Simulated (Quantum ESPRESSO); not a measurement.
# ZnSe (Stilleite): zone-centre phonons

Which modes does ZnSe (Stilleite) have at the zone centre?

Main program and level: Quantum ESPRESSO 7.5; DFT LDA, scalar-relativistic, plane waves, PseudoDojo norm-conserving pseudopotentials.

**Measured values to reproduce.**

“Phonon-based partition of (ZnSe-like) semiconductor mixed crystals on approach to their pressure-induced structural transition” (2020, arxiv:2008.07187) quotes from earlier work for ZnSe, zincblende (pure ZnSe, earlier work): Raman mode (TO) about 207 cm⁻¹ [Literature Raman frequency quoted as a normalising parameter in the cross-section model].

## 1. Starting point

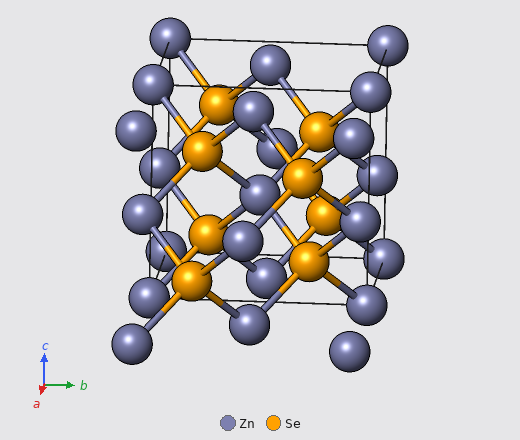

The starting structure, seen slightly off an axis (zinc blue, selenium orange). 2×1×1 cells are drawn. This picture shows the conventional cell, with its axes. Bonds to atoms that aren't drawn are left out. Some periodic images of atoms are drawn too.

## 2. A first look

Before anything dear is run, a loose run with smearing shows whether this is a metal and how far the cell is from rest.

probe.in

```
 &control
    calculation='scf',
    prefix='x',
    outdir='./tmp',
    pseudo_dir='./pseudo',
    tprnfor=.true.,
    tstress=.true.,
    verbosity='high',
 /
 &system
    ibrav=2,
    celldm(1)=10.71021178,
    nat=2,
    ntyp=2,
    ecutwfc=95.0,
    occupations='smearing',
    smearing='gaussian',
    degauss=0.01,
 /
 &electrons
    conv_thr=1.0d-07,
    mixing_beta=0.7,
    electron_maxstep=100,
 /
ATOMIC_SPECIES
 Zn     65.3800  Zn.upf
 Se     78.9710  Se.upf
ATOMIC_POSITIONS crystal
 Zn     0.000000000   0.000000000   0.000000000
 Se     0.250000000   0.250000000   0.250000000
K_POINTS automatic
 6 6 6 0 0 0
```

Command:

```sh
> OMP_NUM_THREADS=1 mpirun -n 4 pw.x -nk 4 -in probe.in > probe.out
```

The log of the run:

```text
[banners, grids, parts of the stress and lines that vanish by symmetry left out]
Program PWSCF v.7.5
     bravais-lattice index     =            2
     lattice parameter (alat)  =      10.7102  a.u.
[...]
kinetic-energy cutoff     =      95.0000  Ry
     charge density cutoff     =     380.0000  Ry
     scf convergence threshold =      1.0E-07
[...]
Exchange-correlation= SLA  PW   NOGX NOGC
                           (   1   4   0   0   0   0   0)
[...]
24 Sym. Ops. (no inversion) found
[...]
(     0          1          0      )
                  (     0          0          1      )
[...]
(  0.0000000  1.0000000  0.0000000 )
                  (  0.0000000  0.0000000  1.0000000 )
[...]
(     1          0         -1      )
                  (     0          0         -1      )
[...]
(  0.0000000  1.0000000  0.0000000 )
[...]
(    -1          0          1      )
                  (    -1          0          0      )
[...]
(  0.0000000  0.0000000  1.0000000 )
                  (  0.0000000 -1.0000000  0.0000000 )
[...]
number of k points=    16  Gaussian smearing, width (Ry)=  0.0100
[...]
End of self-consistent calculation
[...]
the Fermi energy is     8.5931 ev
!    total energy              =    -660.30156404 Ry
[...]
convergence has been achieved in   7 iterations
[...]
atom    1 type  1   force =     0.00000000    0.00000000    0.00000000
     atom    2 type  2   force =     0.00000000    0.00000000    0.00000000
[...]
Total force =     0.000000     Total SCF correction =     0.000000
[...]
total   stress  (Ry/bohr**3)                   (kbar)     P=      -35.04
[...]
XML data file, charge density, pseudopotentials, collected wavefunctions

   JOB DONE.
```

Run time: 6.6 s. Hardware: 4 MPI ranks of Arm Neoverse V1, shared host.

Numbers from this step:

| Property | Result |
| --- | --- |
| volume per atom | 22.76 Å³ |
| pressure | -3.504 GPa |
| gap on the k-mesh | 1.028 eV |

A gap of 1.0 eV opens on this mesh, so the crystal is taken as an insulator; the start stands at -3.5 GPa.

## 3. Relaxation

The relaxation runs at a cutoff a fifth above that of the response, since stress converges more slowly with the basis than frequencies do. Forces and stress are brought to rest with tight thresholds.

relax.in

```
 &control
    calculation='vc-relax',
    prefix='x',
    outdir='./tmp',
    pseudo_dir='./pseudo',
    tprnfor=.true.,
    tstress=.true.,
    forc_conv_thr=2.0d-05,
    etot_conv_thr=1.0d-07,
    nstep=40,
 /
 &system
    ibrav=2,
    celldm(1)=10.71021178,
    nat=2,
    ntyp=2,
    ecutwfc=114,
    occupations='fixed',
    nbnd=20,
 /
 &electrons
    conv_thr=1.0d-11,
    mixing_beta=0.7,
    electron_maxstep=100,
 /
 &ions
 /
 &cell
    press_conv_thr=0.2,
 /
ATOMIC_SPECIES
 Zn     65.3800  Zn.upf
 Se     78.9710  Se.upf
ATOMIC_POSITIONS crystal
 Zn     0.000000000   0.000000000   0.000000000
 Se     0.250000000   0.250000000   0.250000000
K_POINTS automatic
 8 8 8 0 0 0
```

Command:

```sh
> OMP_NUM_THREADS=1 mpirun -n 4 pw.x -nk 4 -in relax.in > relax.out
```

The log of the run:

```text
[banners, grids, parts of the stress and lines that vanish by symmetry left out]
[banner, memory and clock lines left out]
Program PWSCF v.7.5

[...]
kinetic-energy cutoff     =     114.0000  Ry
     charge density cutoff     =     456.0000  Ry
     scf convergence threshold =      1.0E-11
[...]
energy convergence thresh.=      1.0E-07
     force convergence thresh. =      2.0E-05
     press convergence thresh. =      2.0E-01
     Exchange-correlation= SLA  PW   NOGX NOGC
                           (   1   4   0   0   0   0   0)
[...]
24 Sym. Ops. (no inversion) found
[...]
number of k points=    29
[...]
End of self-consistent calculation
[...]
highest occupied, lowest unoccupied level (ev):     8.0662    9.0962
!    total energy              =    -660.30205171 Ry
[...]
convergence has been achieved in  10 iterations
[...]
atom    1 type  1   force =     0.00000000   -0.00000000   -0.00000000
     atom    2 type  2   force =    -0.00000000    0.00000000    0.00000000
     Total force =     0.000000     Total SCF correction =     0.000000
[...]
total   stress  (Ry/bohr**3)                   (kbar)     P=      -35.06
[...]
number of bfgs steps    =   0
[...]
CELL_PARAMETERS (alat= 10.71021178)
[...]
ATOMIC_POSITIONS (crystal)
Zn              -0.0000000000       -0.0000000000        0.0000000000
Se               0.2500000000        0.2500000000        0.2500000000
[...]
New effective cutoffs (rho, wfc):  461.15  115.35
[...]
End of self-consistent calculation
[...]
highest occupied, lowest unoccupied level (ev):     8.3431    9.4449
!    total energy              =    -660.30315788 Ry
[...]
convergence has been achieved in   6 iterations
[...]
atom    1 type  1   force =    -0.00000000    0.00000000    0.00000000
     atom    2 type  2   force =    -0.00000000   -0.00000000    0.00000000
     Total force =     0.000000     Total SCF correction =     0.000000
[...]
total   stress  (Ry/bohr**3)                   (kbar)     P=      -24.40
[...]
number of bfgs steps    =   1
[...]
CELL_PARAMETERS (alat= 10.71021178)
[...]
ATOMIC_POSITIONS (crystal)
Zn               0.0000000000        0.0000000000       -0.0000000000
Se               0.2500000000        0.2500000000        0.2500000000
[...]
New effective cutoffs (rho, wfc):  469.55  117.46
[...]
End of self-consistent calculation
[...]
highest occupied, lowest unoccupied level (ev):     8.7724    9.9848
!    total energy              =    -660.30401543 Ry
[...]
convergence has been achieved in  10 iterations
[...]
atom    1 type  1   force =    -0.00000000   -0.00000000   -0.00000000
     atom    2 type  2   force =     0.00000000    0.00000000    0.00000000
     Total force =     0.000000     Total SCF correction =     0.000000
[...]
total   stress  (Ry/bohr**3)                   (kbar)     P=       -6.43
[...]
number of bfgs steps    =   2
[...]
CELL_PARAMETERS (alat= 10.71021178)
[...]
ATOMIC_POSITIONS (crystal)
[...]
New effective cutoffs (rho, wfc):  472.54  118.20
[...]
End of self-consistent calculation
[...]
highest occupied, lowest unoccupied level (ev):     8.9262   10.1781
!    total energy              =    -660.30407256 Ry
[...]
convergence has been achieved in   8 iterations
[...]
atom    1 type  1   force =     0.00000000    0.00000000    0.00000000
     atom    2 type  2   force =     0.00000000    0.00000000    0.00000000
     Total force =     0.000000     Total SCF correction =     0.000000
[...]
total   stress  (Ry/bohr**3)                   (kbar)     P=        0.44
[...]
number of bfgs steps    =   3
[...]
CELL_PARAMETERS (alat= 10.71021178)
[...]
ATOMIC_POSITIONS (crystal)
[...]
New effective cutoffs (rho, wfc):  472.35  118.15
[...]
End of self-consistent calculation
[...]
highest occupied, lowest unoccupied level (ev):     8.9163   10.1657
!    total energy              =    -660.30407282 Ry
[...]
convergence has been achieved in   6 iterations
[...]
atom    1 type  1   force =     0.00000000    0.00000000   -0.00000000
     atom    2 type  2   force =    -0.00000000   -0.00000000   -0.00000000
     Total force =     0.000000     Total SCF correction =     0.000000
[...]
total   stress  (Ry/bohr**3)                   (kbar)     P=       -0.01
[...]
number of bfgs steps    =   4
[...]
small trust_radius: resetting bfgs history
[...]
CELL_PARAMETERS (alat= 10.71021178)
[...]
ATOMIC_POSITIONS (crystal)
[...]
New effective cutoffs (rho, wfc):  472.35  118.15
[...]
End of self-consistent calculation
[...]
highest occupied, lowest unoccupied level (ev):     8.9164   10.1657
!    total energy              =    -660.30407282 Ry
[...]
convergence has been achieved in   2 iterations
[...]
atom    1 type  1   force =    -0.00000000   -0.00000000   -0.00000000
     atom    2 type  2   force =     0.00000000    0.00000000   -0.00000000
     Total force =     0.000000     Total SCF correction =     0.000000
[...]
total   stress  (Ry/bohr**3)                   (kbar)     P=       -0.00
[...]
bfgs converged in   6 scf cycles and   5 bfgs steps
[...]
End of BFGS Geometry Optimization
     Final enthalpy           =    -660.3040728186 Ry
     File ./tmp/x.bfgs deleted, as requested
[...]
CELL_PARAMETERS (alat= 10.71021178)
[...]
ATOMIC_POSITIONS (crystal)
Zn              -0.0000000000        0.0000000000       -0.0000000000
Se               0.2500000000        0.2500000000        0.2500000000
[...]
Final scf calculation at the relaxed structure.
[...]
kinetic-energy cutoff     =     114.0000  Ry
     charge density cutoff     =     456.0000  Ry
     scf convergence threshold =      1.0E-13
[...]
press convergence thresh. =      2.0E-01
     Exchange-correlation= SLA  PW   NOGX NOGC
                           (   1   4   0   0   0   0   0)
[...]
24 Sym. Ops. (no inversion) found
[...]
number of k points=    29
[...]
End of self-consistent calculation
[...]
highest occupied, lowest unoccupied level (ev):     8.9164   10.1658
!    total energy              =    -660.30406538 Ry
[...]
convergence has been achieved in  12 iterations
[...]
atom    1 type  1   force =    -0.00000000   -0.00000000   -0.00000000
     atom    2 type  2   force =     0.00000000    0.00000000    0.00000000
     Total force =     0.000000     Total SCF correction =     0.000000
[...]
total   stress  (Ry/bohr**3)                   (kbar)     P=       -0.02
[...]
XML data file, charge density, pseudopotentials, collected wavefunctions
```

It took 2.2 min on 4 MPI ranks; 8.8 min of CPU time.

The steps of the relaxation:

```tsv
step	energy less that of the first step (eV)	largest force (eV/Å)	pressure (GPa)	volume (Å³)
1	0.0000	0.0000	-3.51	45.51
2	-0.0150	0.0000	-2.44	44.70
3	-0.0267	0.0000	-0.64	43.51
4	-0.0275	0.0000	0.04	43.10
5	-0.0275	0.0000	0.00	43.12
6	-0.0275	0.0000	0.00	43.12
7	-0.0274	0.0000	0.00	43.12
```

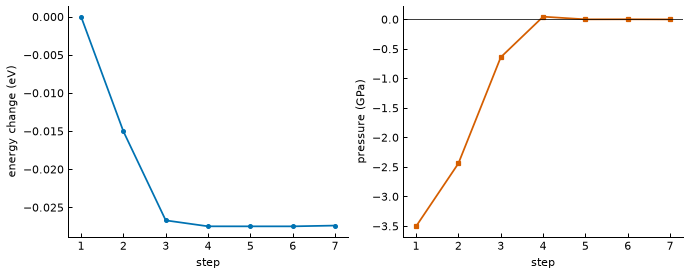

Energy and pressure along the relaxation.

```tsv
conventional cell, symmetrised	before	after	change
a (Å)	5.668	5.567	-1.8 %
b (Å)	5.668	5.567	-1.8 %
c (Å)	5.668	5.567	-1.8 %
volume (Å³/atom)	22.76	21.56	-5.3 %
```

The relaxed structure:

```
CELL_PARAMETERS angstrom
-2.78331 0.00000 2.78331
0.00000 2.78331 2.78331
-2.78331 2.78331 0.00000
ATOMIC_POSITIONS crystal
Zn 0.00000 0.00000 0.00000
Se 0.25000 0.25000 0.25000
```

The last row of the table of steps is pw.x's closing run on a basis chosen anew for the final cell, so its energy can jump.

Numbers from this step:

```yaml
volume_per_atom: 21.56 Å³
pressure: -0.002 GPa
gap_on_the_k_mesh: 1.249 eV
```

The volume changes by -5.3 % from the cell with which this run began.

## 4. Self-consistent run for the response

The response is built on this ground state, so it is converged far tighter than an energy would need. With a gap, occupations are fixed, which also allows the response to an electric field.

scf.in

```
 &control
    calculation='scf',
    prefix='x',
    outdir='./tmp',
    pseudo_dir='./pseudo',
    tprnfor=.true.,
    tstress=.true.,
 /
 &system
    ibrav=2,
    celldm(1)=10.51940265,
    nat=2,
    ntyp=2,
    ecutwfc=95.0,
    occupations='fixed',
    nbnd=20,
 /
 &electrons
    conv_thr=1.0d-12,
    mixing_beta=0.7,
    electron_maxstep=100,
 /
ATOMIC_SPECIES
 Zn     65.3800  Zn.upf
 Se     78.9710  Se.upf
ATOMIC_POSITIONS crystal
 Zn     0.000000000   0.000000000   0.000000000
 Se     0.250000000   0.250000000   0.250000000
K_POINTS automatic
 8 8 8 0 0 0
```

Command:

```sh
> OMP_NUM_THREADS=1 mpirun -n 4 pw.x -nk 4 -in scf.in > scf.out
```

The log of the run:

```text
[banners, grids, parts of the stress and lines that vanish by symmetry left out]
[banner, memory and clock lines left out]
Program PWSCF v.7.5

[...]
kinetic-energy cutoff     =      95.0000  Ry
     charge density cutoff     =     380.0000  Ry
     scf convergence threshold =      1.0E-12
[...]
Exchange-correlation= SLA  PW   NOGX NOGC
                           (   1   4   0   0   0   0   0)
[...]
24 Sym. Ops. (no inversion) found
[...]
number of k points=    29
[...]
End of self-consistent calculation
[...]
highest occupied, lowest unoccupied level (ev):     8.9164   10.1658
!    total energy              =    -660.30402769 Ry
[...]
convergence has been achieved in  11 iterations
[...]
atom    1 type  1   force =     0.00000000    0.00000000    0.00000000
     atom    2 type  2   force =    -0.00000000    0.00000000   -0.00000000
     Total force =     0.000000     Total SCF correction =     0.000000
[...]
total   stress  (Ry/bohr**3)                   (kbar)     P=       -0.02
[...]
XML data file, charge density, pseudopotentials, collected wavefunctions
```

Run time: 15 s. Hardware: 4 MPI ranks.

The cell stands at -0.002 GPa, close enough for phonons.

[end of part 1 of 2]

[Host names and launcher messages were left out of these logs when they were recorded.]

[Logs are printed without paths, hosts, clocks, repeated set-up lines and the standing remarks that a program may print on its own settings, such as how far it seeks lower states.]

[Hosts, paths, dates, database ids (printed as entryN), source tags and the programs' standing remarks are cut or masked in the printed files.]
